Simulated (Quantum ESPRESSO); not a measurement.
# Band structure of SiC

Moissanite 3C (SiC) in the cubic space group F4̄3m, a = 4.358 Å. The bands below were taken from a PBE calculation by Quantum ESPRESSO (a plane-wave cutoff of 1007 eV). Dots are the computed points. Zero is the top of the valence band.

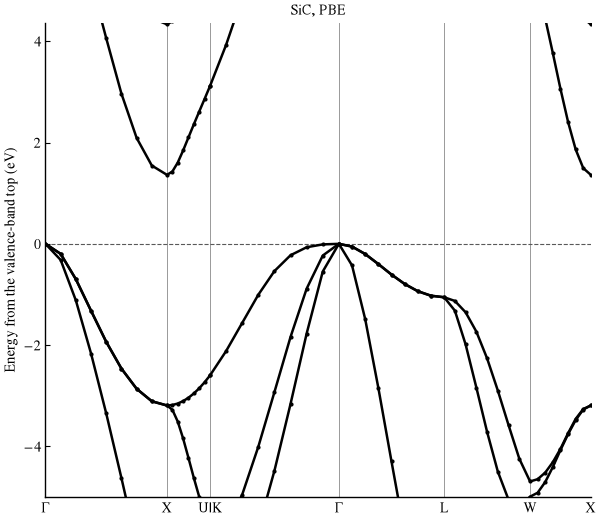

Along this path the valence-band top lies at Γ and the conduction-band bottom at X. The gap between them is 1.36 eV and indirect; the smallest vertical gap is 4.55 eV, at X. PBE as a rule gives too small a gap, so the measured one is probably larger.

| point | highest filled (eV) | lowest empty (eV) | difference (eV) |
| --- | --- | --- | --- |
| Γ | 0.00 | 6.22 | 6.22 |
| X | −3.19 | 1.36 | 4.55 |
| U | −2.60 | 3.11 | 5.71 |
| K | −2.60 | 3.11 | 5.71 |
| L | −1.05 | 5.43 | 6.49 |
| W | −4.69 | 5.21 | 9.91 |

Some of these levels lie outside the frame of the plot.

Wall times in the study that this comes from, which may hold more runs than are used here (Quantum ESPRESSO's pw.x, PBE, SiC, 2 atoms, cutoff 74 Ry), all on 4 MPI ranks of Arm Neoverse V1, shared host:

| run | k-mesh | wall time |
| --- | --- | --- |
| SCF | 8×8×8 | 2 s |
| bands at fixed density | – | 1.5 s |

Each time is that of one step. Some steps read the files of earlier runs, which need not all be listed here.

[This study's Quantum ESPRESSO runs used version 7.5.]
